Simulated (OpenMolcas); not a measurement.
## Multiconfigurational calculation for Cr⁴⁺

- system: Cr⁴⁺, among 5 point charges of −1.3 e at 1.75 Å, trigonal bipyramid (D3h), axial distortion 0.99, whose field is part of the energies.
- method: state-averaged CASSCF, active space 2 electrons in the shell 3d, basis ANO-RCC-VDZP, DKH2 scalar Hamiltonian, spin-orbit coupling by RASSI with atomic mean-field integrals (OpenMolcas)

## The input
```
&GATEWAY
Coord
1

Cr 0.0 0.0 0.0
Basis=ANO-RCC-VDZP
Group=NoSym
NoMove
AngMom=0.0 0.0 0.0
AMFI
XField
5 Angstrom 0
1.750000 0.000000 0.000000 -1.300000
-0.875000 1.515544 0.000000 -1.300000
-0.875000 -1.515544 0.000000 -1.300000
0.000000 0.000000 1.732500 -1.300000
0.000000 0.000000 -1.732500 -1.300000
&SEWARD
&RASSCF
FileOrb=start.orb
Symmetry=1
Spin=3
nActEl=2 0 0
Inactive=9
Ras2=5
CIRoot=10 10 1
SDav=10
CIMx=300
Iter=120 100
PrWF=0.3
OrbListing=Nothing
MaxOrb=0
>>> COPY $Project.JobIph JOB001
&RASSCF
FileOrb=start.orb
Symmetry=1
Spin=1
nActEl=2 0 0
Inactive=9
Ras2=5
CIRoot=15 15 1
SDav=15
CIMx=300
Iter=120 100
PrWF=0.3
OrbListing=Nothing
MaxOrb=0
>>> COPY $Project.JobIph JOB002
&RASSI
NrOfJobIphs=2 10 15
1 2 3 4 5 6 7 8 9 10
1 2 3 4 5 6 7 8 9 10 11 12 13 14 15
IphNames
JOB001
JOB002
EJob
SpinOrbit
DIPRint=1.0
SOCoupling=1000.0
Subsets=2
Property=9
'ANGMOM' 1 'ANGMOM' 2 'ANGMOM' 3 'MLTPL  1' 1 'MLTPL  1' 2 'MLTPL  1' 3
'AMFI' 1 'AMFI' 2 'AMFI' 3
SOProperty=3
'ANGMOM' 1 'ANGMOM' 2 'ANGMOM' 3
```

The file start.orb holds starting orbitals from an earlier step. A driver script formed the levels outside the program, from RASSI's spin-orbit matrix and the active-space energies, averaged over the components of each term or state.

Hardware: 1 CPU thread, shared host.

Command:
```bash
OMP_NUM_THREADS=1 MOLCAS_MEM=1689 MOLCAS_PROJECT=a pymolcas a.inp > a.log  # once for each step of the input, in one work folder
```

## The program's output (extracts)
```
--- SEWARD ---
Basis set label: CR.ANO-RCC...5S4P2D1F.

      Electronic valence basis set:
      ------------------
      Associated Effective Charge  24.000000 au
      Associated Actual Charge     24.000000 au
      Nuclear Model: Point charge

      Shell  nPrim  nBasis  Cartesian Spherical Contaminant
         s      21       5        X
         p      15       4        X
         d      10       2                 X
         f       6       1                 X
                  Relativistic Douglas-Kroll-Hess integrals:
                    - DKH order of Hamiltonian: 2
                    - DKH order of Properties : 0
                  Atomic mean-field integrals
--- RASSCF ---
Wave function specifications:
      -----------------------------

      Number of closed shell electrons          18
      Number of electrons in active shells       2
      Max number of holes in RAS1 space          0
      Max nr of electrons in RAS3 space          0
      Number of inactive orbitals                9
      Number of active orbitals                  5
      Number of secondary orbitals              20
      Spin quantum number                      1.0
      State symmetry                             1
Orbital specifications:
      -----------------------

      Symmetry species                           1
                                                 a
      Frozen orbitals                            0
      Inactive orbitals                          9
      Active orbitals                            5
      RAS1 orbitals                              0
      RAS2 orbitals                              5
      RAS3 orbitals                              0
      Secondary orbitals                        20
      Deleted orbitals                           0
      Number of basis functions                 34
      Number of CSFs                            10
      Number of root(s) required                10
      Iter CI   SX   CI       RASSCF       Energy    max ROT     max BLB   max BLB  Level Ln srch  Step   QN
          iter iter root      energy       change     param      element    value   shift minimum  type update
 Nr of preliminary CI iterations:   1
      Total energies have been shifted. Add                -1000.00 au
        1   1    7    0   -53.42809705    0.00E+00   2.99E-01*   9  22 1 -6.05E-01*  0.00   0.00    SX    NO
        2   1    7    0   -53.85583041   -4.28E-01* -3.23E-02    7  20 1  1.78E-01*  0.12   0.00    SX    NO
        3   1    7    0   -53.86761332   -1.18E-02* -2.23E-02    9  22 1 -2.62E-02*  0.05   0.00    SX    NO
        4   1    6    0   -53.86853560   -9.22E-04* -8.51E-03    7  20 1  1.35E-02*  0.08   0.00    SX    NO
        5   1    6    0   -53.86868962   -1.54E-04*  3.69E-03    9  22 1 -5.17E-03*  0.07   0.69    QN   YES
        6   1    5    0   -53.86872738   -3.78E-05* -6.16E-04    9  22 1 -2.57E-04*  0.07   1.00    QN   YES
        7   1    5    0   -53.86872756   -1.82E-07*  2.48E-04    7  20 1  1.47E-04*  0.07   0.67    QN   YES
        8   1    4    0   -53.86872763   -6.50E-08*  2.53E-05    8  10 1 -2.39E-05   0.07   1.01    QN   YES
        9   1    4    0   -53.86872763   -4.97E-10  -1.00E-05    8  10 1 -7.55E-06   0.07   0.88    QN   YES
      Convergence after  9 iterations
       10   1    4    0   -53.86872763   -1.12E-10  -1.00E-05    7  20 1 -4.08E-07   0.07   0.88    QN   YES
      Natural orbitals and occupation numbers for root  1
      sym 1:   0.500000   0.500000  -0.000000   0.500000   0.500000
      Natural orbitals and occupation numbers for root  2
      sym 1:   0.500000   0.500000  -0.000000   0.500000   0.500000
      Natural orbitals and occupation numbers for root  3
      sym 1:   0.786851   0.213149  -0.000000   0.786851   0.213149
::    RASSCF root number  1 Total energy:  -1053.90288207
::    RASSCF root number  2 Total energy:  -1053.90286451
::    RASSCF root number  3 Total energy:  -1053.90184352
::    RASSCF root number  4 Total energy:  -1053.89563753
::    RASSCF root number  5 Total energy:  -1053.89563753
::    RASSCF root number  6 Total energy:  -1053.88349485
::    RASSCF root number  7 Total energy:  -1053.88349484
::    RASSCF root number  8 Total energy:  -1053.81744857
::    RASSCF root number  9 Total energy:  -1053.80198642
::    RASSCF root number 10 Total energy:  -1053.80198641
--- RASSCF ---
Wave function specifications:
      -----------------------------

      Number of closed shell electrons          18
      Number of electrons in active shells       2
      Max number of holes in RAS1 space          0
      Max nr of electrons in RAS3 space          0
      Number of inactive orbitals                9
      Number of active orbitals                  5
      Number of secondary orbitals              20
      Spin quantum number                      0.0
      State symmetry                             1
Orbital specifications:
      -----------------------

      Symmetry species                           1
                                                 a
      Frozen orbitals                            0
      Inactive orbitals                          9
      Active orbitals                            5
      RAS1 orbitals                              0
      RAS2 orbitals                              5
      RAS3 orbitals                              0
      Secondary orbitals                        20
      Deleted orbitals                           0
      Number of basis functions                 34
      Number of CSFs                            15
      Number of root(s) required                15
      Iter CI   SX   CI       RASSCF       Energy    max ROT     max BLB   max BLB  Level Ln srch  Step   QN
          iter iter root      energy       change     param      element    value   shift minimum  type update
 Nr of preliminary CI iterations:   1
      Total energies have been shifted. Add                -1000.00 au
        1   1    7    0   -53.78394236    0.00E+00  -1.64E-02   13  26 1 -8.01E-03*  0.06   0.00    SX    NO
        2   1    6    0   -53.78452192   -5.80E-04*  3.88E-03    8  21 1 -8.74E-03*  0.05   0.00    SX    NO
        3   1    6    0   -53.78457100   -4.91E-05* -1.74E-03    9  22 1  2.90E-03*  0.06   0.00    SX    NO
        4   1    6    0   -53.78457928   -8.28E-06* -7.99E-04    8  21 1 -1.23E-03*  0.05   0.00    SX    NO
        5   1    5    0   -53.78458081   -1.53E-06*  2.96E-04    8  21 1  5.06E-04*  0.05   0.69    QN   YES
        6   1    4    0   -53.78458121   -3.96E-07*  1.83E-05    9  22 1  1.42E-05   0.05   1.00    QN   YES
        7   1    4    0   -53.78458121   -5.21E-10   5.69E-06    9  22 1 -6.63E-06   0.05   0.71    QN   YES
      Convergence after  7 iterations
        8   1    4    0   -53.78458121   -1.10E-10   5.69E-06    7  12 1  3.69E-07   0.05   0.71    QN   YES
      Natural orbitals and occupation numbers for root  1
      sym 1:   0.529223   0.529223   0.000000   0.470777   0.470777
      Natural orbitals and occupation numbers for root  2
      sym 1:   0.529223   0.470777  -0.000000   0.529223   0.470777
      Natural orbitals and occupation numbers for root  3
      sym 1:   0.277760   0.634186   0.176110   0.277760   0.634185
::    RASSCF root number  1 Total energy:  -1053.82835558
::    RASSCF root number  2 Total energy:  -1053.82835558
::    RASSCF root number  3 Total energy:  -1053.82378060
::    RASSCF root number  4 Total energy:  -1053.82111133
::    RASSCF root number  5 Total energy:  -1053.82111133
::    RASSCF root number  6 Total energy:  -1053.79248145
::    RASSCF root number  7 Total energy:  -1053.79248145
::    RASSCF root number  8 Total energy:  -1053.79094394
::    RASSCF root number  9 Total energy:  -1053.79089404
::    RASSCF root number 10 Total energy:  -1053.77904206
::    RASSCF root number 11 Total energy:  -1053.77904205
::    RASSCF root number 12 Total energy:  -1053.77051844
::    RASSCF root number 13 Total energy:  -1053.77051843
::    RASSCF root number 14 Total energy:  -1053.76469765
::    RASSCF root number 15 Total energy:  -1053.61538426
--- RASSI ---
SPIN-FREE ENERGIES:
  (Shifted by EMIN (a.u.) =      -1053.9028820687)

 SF State       Relative EMIN(au)   Rel lowest level(eV)    D:o, cm**(-1)      L_eff

     1             0.0000000000        0.0000000000              0.0000         3.0
     2             0.0000175555        0.0004777084              3.8530         3.0
     3             0.0010385486        0.0282603484            227.9351         3.0
     4             0.0072445354        0.1971338513           1589.9917         3.0
     5             0.0072445378        0.1971339163           1589.9923         3.0
     6             0.0193872194        0.5275531144           4255.0028         3.0
     7             0.0193872270        0.5275533230           4255.0045         3.0
    11             0.0745264927        2.0279691785          16356.6745         2.1
    12             0.0745264937        2.0279692047          16356.6747         2.1
    13             0.0791014687        2.1524606169          17360.7657         2.2
    14             0.0817707379        2.2250951322          17946.6026         2.1
    15             0.0817707406        2.2250952064          17946.6032         2.1
     8             0.0854334958        2.3247638528          18750.4850         1.0
     9             0.1008956499        2.7455104995          22144.0356         1.0
    10             0.1008956542        2.7455106160          22144.0365         1.0
    16             0.1104006230        3.0041539948          24230.1360         4.0
    17             0.1104006230        3.0041539948          24230.1360         4.0
    18             0.1119381319        3.0459917441          24567.5802         4.0
    19             0.1119880239        3.0473493728          24578.5303         4.0
    20             0.1238400102        3.3698583494          27179.7406         3.9
    21             0.1238400153        3.3698584904          27179.7417         3.9
    22             0.1323636327        3.6017979352          29050.4595         4.0
    23             0.1323636360        3.6017980243          29050.4602         4.0
    24             0.1381844234        3.7601897184          30327.9754         3.9
    25             0.2874978107        7.8232139712          63098.4760         0.2
     Dipole printing threshold changed to   1.00000000E+00

++ Dipole transition strengths (spin-free states):
   -----------------------------------------------
     for osc. strength at least  1.00000000E+00

  ( Max oscillator strength is only    6.1279256887335689E-006 )
--
Eigenvalues of complex Hamiltonian:
   -----------------------------------
  (Shifted by EMIN (a.u.) =      -1053.9028820687)

 SO State       Relative EMIN(au)   Rel lowest level(eV)    D:o, cm**(-1)     J-value

     1            -0.0024241485        0.0000000000              0.0000         1.5
     2            -0.0024241483        0.0000000046              0.0000         1.5
     3            -0.0001020812        0.0631866687            509.6349         2.5
     4            -0.0000903807        0.0635050560            512.2028         1.7
     5            -0.0000728951        0.0639808635            516.0405         1.7
     6             0.0004778003        0.0789660472            636.9041         2.7
     7             0.0004778005        0.0789660544            636.9042         2.7
     8             0.0022844420        0.1281272722           1033.4161         1.6
     9             0.0022844420        0.1281272722           1033.4161         1.6
    10             0.0064776298        0.2422297252           1953.7145         3.0
    11             0.0074517846        0.2687378285           2167.5168         3.3
    12             0.0074517866        0.2687378833           2167.5172         3.3
    13             0.0075338312        0.2709704317           2185.5239         3.7
    14             0.0077502871        0.2768604948           2233.0305         2.8
    15             0.0077502872        0.2768604976           2233.0305         2.8
    16             0.0180962422        0.5583882757           4503.7052         2.8
    17             0.0180962423        0.5583882786           4503.7052         2.8
    18             0.0196961477        0.6019239213           4854.8438         3.0
    19             0.0196961552        0.6019241278           4854.8455         3.0
    20             0.0209850622        0.6369970718           5137.7279         2.6
    21             0.0209851444        0.6369993104           5137.7459         2.6
    22             0.0743426539        2.0889311106          16848.3657         1.8
    23             0.0743426549        2.0889311358          16848.3659         1.8
    24             0.0786542174        2.2062547287          17794.6445         2.2
    25             0.0815846287        2.2859952830          18437.7954         1.2
    26             0.0815846314        2.2859953557          18437.7960         1.2
    27             0.0855924658        2.3950540877          19317.4140         1.2
    28             0.0855924659        2.3950540889          19317.4140         1.2
    29             0.0857349880        2.3989323141          19348.6940         1.5
    30             0.1001301339        2.7906441881          22508.0633         1.0
    31             0.1002576504        2.7941140898          22536.0500         1.2
    32             0.1010088347        2.8145548565          22700.9159         1.4
    33             0.1010088390        2.8145549724          22700.9168         1.4
    34             0.1019051343        2.8389444098          22897.6309         1.1
    35             0.1019051343        2.8389444087          22897.6309         1.1
    36             0.1104219456        3.0706986512          24766.8549         1.6
    37             0.1104219456        3.0706986512          24766.8549         1.6
    38             0.1119630987        3.1126355629          25105.0989         2.9
    39             0.1120129782        3.1139928537          25116.0462         2.9
    40             0.1238703227        3.4366476345          27718.4325         3.4
    41             0.1238703279        3.4366477755          27718.4336         3.4
Weights of the five most important spin-orbit-free states for each spin-orbit state.

 SO State  Total energy (au)           Spin-free states, spin, and weights
 -------------------------------------------------------------------------------------------------------
    1        -0.002424       1 1.0  0.4995    2 1.0  0.4958    6 1.0  0.0040   15 0.0  0.0006    5 1.0  0.0001
    2        -0.002424       1 1.0  0.4995    2 1.0  0.4958    7 1.0  0.0040   14 0.0  0.0006    4 1.0  0.0001
    3        -0.000102       3 1.0  0.8561    4 1.0  0.0716    5 1.0  0.0716   13 0.0  0.0008   10 1.0  0.0000
    4        -0.000090       1 1.0  0.9959    6 1.0  0.0020    7 1.0  0.0020   18 0.0  0.0000    3 1.0  0.0000
    5        -0.000073       2 1.0  0.9959    6 1.0  0.0020    7 1.0  0.0020   19 0.0  0.0000    3 1.0  0.0000
    6         0.000478       3 1.0  0.9220    4 1.0  0.0768    7 1.0  0.0004    6 1.0  0.0004   12 0.0  0.0003
    7         0.000478       3 1.0  0.9220    5 1.0  0.0768    7 1.0  0.0004    6 1.0  0.0004   11 0.0  0.0003
    8         0.002284       2 1.0  0.5018    1 1.0  0.4981   17 0.0  0.0001   16 0.0  0.0001    6 1.0  0.0000
    9         0.002284       2 1.0  0.5018    1 1.0  0.4981   16 0.0  0.0001   17 0.0  0.0001    6 1.0  0.0000
   10         0.006478       4 1.0  0.5000    5 1.0  0.5000    9 1.0  0.0000   10 1.0  0.0000    2 1.0  0.0000
   11         0.007452       4 1.0  0.8963    3 1.0  0.0775    6 1.0  0.0127    7 1.0  0.0127   12 0.0  0.0007
   12         0.007452       5 1.0  0.8963    3 1.0  0.0775    6 1.0  0.0127    7 1.0  0.0127   11 0.0  0.0007
```

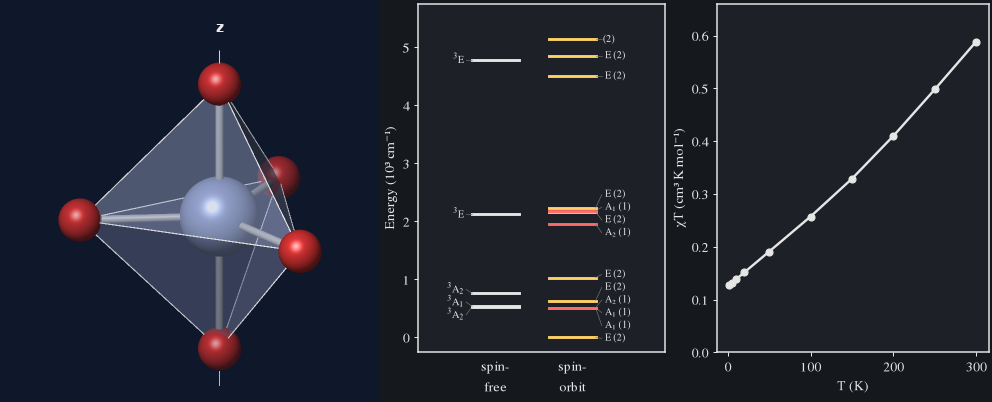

**Figure 1.** Cr⁴⁺ (3d²) among 5 point charges of −1.3 e at 1.75 Å, arranged as: trigonal bipyramid (D3h), axial distortion 0.99, with its levels and susceptibility. Labels give the representation in O, Td, D4 or D3 as the site allows (double group for half-integer spin) where it could be assigned and, in brackets, the degeneracy; spin-free states, where drawn, share the zero of the spin-orbit levels. Powder susceptibility by Van Vleck's formula. The ground level is E, doubly degenerate, 100 % from states of spin multiplicity 3. Its principal g values are 0.00, 0.00 and 2.00, easy-axis. The next level lies at 510 cm⁻¹ (A₁). The lowest spin-free state is ³A₂, from the free-ion F term; of the same spin there follow at 4 cm⁻¹ (³A₁), 228 cm⁻¹ (³A₂) and 1,590 cm⁻¹ (³E) above it. χT is 0.128 cm³ K mol⁻¹ at 2 K and 0.589 at 300 K, an effective moment of 2.17 μB.

## Summary

| quantity | value |
| --- | --- |
| outcome | converged |
| energy of the lowest spin-free term | −1053.90288 hartree |
| energy of the lowest spin-orbit level | −1053.90531 hartree |
| largest spread among components of a term | 0.0 cm⁻¹ |
| wall time | 3.2 s |

## Remarks

Without dynamic correlation the splittings between terms come out too large, often by 20 to 50 %. Limits: point charges lack covalency, field too small at true ligand charges.
